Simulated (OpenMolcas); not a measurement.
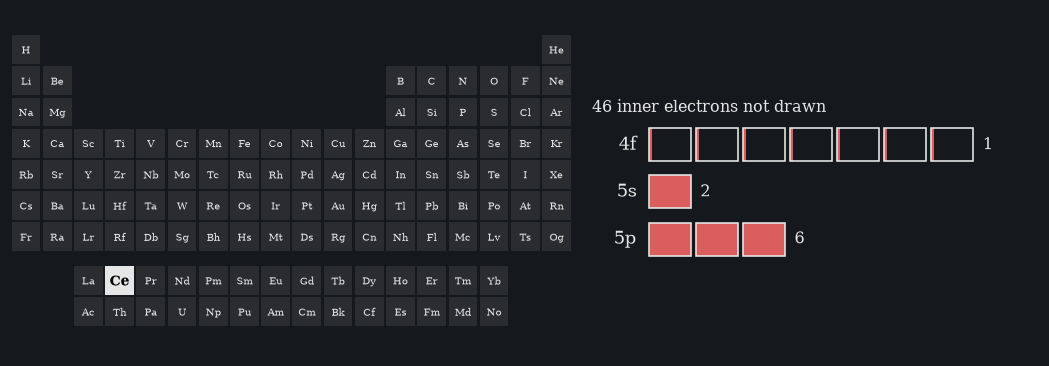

Fig. 1: Left, the place of cerium in the periodic table; right, the outer shells of the leading configuration of the lowest level: a box for each of the 2l + 1 orbitals, shaded by the share of the shell that is filled, with the electron count at the right.

**Run report: Ce³⁺, multiconfigurational calculation**

- system: Ce³⁺, among 8 point charges of −1 e at 2.39 Å, hexagonal bipyramid (D6h), axial distortion 0.89, whose field is part of the energies.
- method: state-averaged SS-CASPT2, IPEA shift 0.25, imaginary shift 0.1 hartree, closed shells 5s 5p correlated, active space 1 electron in the shell 4f, basis ANO-RCC-VDZP, DKH2 scalar Hamiltonian, spin-orbit coupling by RASSI with atomic mean-field integrals (OpenMolcas)

The input:
```
&GATEWAY
Coord
1

Ce 0.0 0.0 0.0
Basis=ANO-RCC-VDZP
Group=XYZ
NoMove
AngMom=0.0 0.0 0.0
AMFI
XField
4 Angstrom 0
2.390000 0.000000 0.000000 -1.000000
1.195000 2.069801 0.000000 -1.000000
1.195000 -2.069801 0.000000 -1.000000
0.000000 0.000000 2.127100 -1.000000
&SEWARD
&RASSCF
FileOrb=start.orb
Symmetry=2
Spin=2
nActEl=1 0 0
Inactive=15 12
Ras2=0 7
CIRoot=7 7 1
SDav=7
CIMx=300
Iter=120 100
PrWF=0.3
OrbListing=Nothing
MaxOrb=0
>>> COPY $Project.JobIph JOB001
&RASSI
NrOfJobIphs=1 7
1 2 3 4 5 6 7
IphNames
JOB001
EJob
SpinOrbit
DIPRint=1.0
SOCoupling=1000.0
Subsets=2
Property=9
'ANGMOM' 1 'ANGMOM' 2 'ANGMOM' 3 'MLTPL  1' 1 'MLTPL  1' 2 'MLTPL  1' 3
'AMFI' 1 'AMFI' 2 'AMFI' 3
SOProperty=3
'ANGMOM' 1 'ANGMOM' 2 'ANGMOM' 3
>>> COPY JOB001 $Project.JobIph
&CASPT2
Multistate=7 1 2 3 4 5 6 7
NoMult
Frozen=14 9
IPEA=0.25
Imaginary=0.1
MaxIter=60
WThr=0.0 0.3 0.05
PrWF=0.5
NoMix
```

The file start.orb holds starting orbitals from an earlier step. A driver script formed the levels outside the program, from RASSI's spin-orbit matrix and the CASPT2 energies (for multi-state variants, the effective Hamiltonian), averaged over the components of each term or state. The log and the time are those of the CASPT2 step.

Hardware: 1 thread of Arm Neoverse V2, 24 GiB of memory available, shared host.

Launched with:
```bash
OMP_NUM_THREADS=1 MOLCAS_MEM=2252 MOLCAS_PROJECT=a pymolcas a.inp > a.log  # once for each step of the input, in one work folder
```

Log (extracts):
```
--- CASPT2 ---
Orbital specifications:
      -----------------------

      Symmetry species                           1   2
                                                ag  au
      Frozen orbitals                           14   9
      Inactive orbitals                          1   3
      Active orbitals                            0   7
      Secondary orbitals                        21  13
      Deleted orbitals                           0   0
      Number of basis functions                 36  32
Type of calculation                        SS-CASPT2
      Fock operator                              state-specific
      IPEA shift                                 0.25
      Real shift                                 0.00
      Imaginary shift                            0.10
      The input orbitals will be transformed to quasi-canonical
Reference energy:       -8857.5318461743
      E2 (Non-variational):      -0.1710281219
      Shift correction:          -0.0001745666
      E2 (Variational):          -0.1712026885
      Total energy:           -8857.7030488628
      Residual norm:              0.0000004890
      Reference weight:           0.94963
      Contributions to the CASPT2 correlation energy
      Active & Virtual Only:         -0.0000000003
      One Inactive Excited:          -0.0253892444
      Two Inactive Excited:          -0.1456388772
Reference energy:       -8857.5318461734
      E2 (Non-variational):      -0.1710323212
      Shift correction:          -0.0001745999
      E2 (Variational):          -0.1712069211
      Total energy:           -8857.7030530945
      Residual norm:              0.0000004919
      Reference weight:           0.94963
      Contributions to the CASPT2 correlation energy
      Active & Virtual Only:         -0.0000000003
      One Inactive Excited:          -0.0253934438
      Two Inactive Excited:          -0.1456388772
::    CASPT2 Root  1     Total energy:  -8857.70304886
::    CASPT2 Root  2     Total energy:  -8857.70305309
::    CASPT2 Root  3     Total energy:  -8857.70114903
::    CASPT2 Root  4     Total energy:  -8857.70089352
::    CASPT2 Root  5     Total energy:  -8857.69928027
::    CASPT2 Root  6     Total energy:  -8857.69786534
::    CASPT2 Root  7     Total energy:  -8857.69763657
```

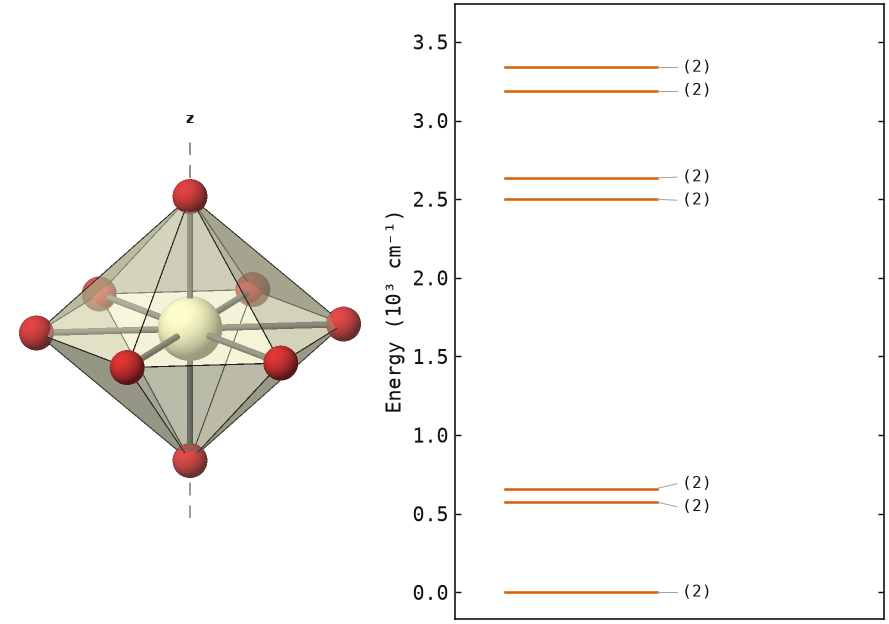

Fig. 2: Ce³⁺ (4f) among 8 point charges of −1 e at 2.39 Å, arranged as: hexagonal bipyramid (D6h), axial distortion 0.89, with its levels. Labels give the representation in O, Td, D4 or D3 as the site allows (double group for half-integer spin) where it could be assigned and, in brackets, the degeneracy; spin-free states, where drawn, share the zero of the spin-orbit levels. The ground level is a Kramers doublet, 100 % from states of spin multiplicity 2, effective J = 2.51, with |mJ| = 3/2 the largest share (100 %). Its principal g values are 0.00, 0.00 and 2.44, easy-axis. The next level lies at 574 cm⁻¹. The lowest J multiplet spreads over 660 cm⁻¹.

Key numbers:

- outcome: converged
- energy of the lowest spin-free term: −8857.70305 hartree
- energy of the lowest spin-orbit level: −8857.70881 hartree
- CASPT2 correlation energy: −0.1712 hartree
- largest spread among components of a term: 56.1 cm⁻¹
- lowest reference weight: 0.949
- wall time: 1.1 s

Notes:

The components of ² (unassigned), which symmetry makes degenerate, are split by 56 cm⁻¹ in CASPT2. This is an artefact; the levels of such states rest on averages and are uncertain by about as much. To bear in mind: point charges have no covalency.
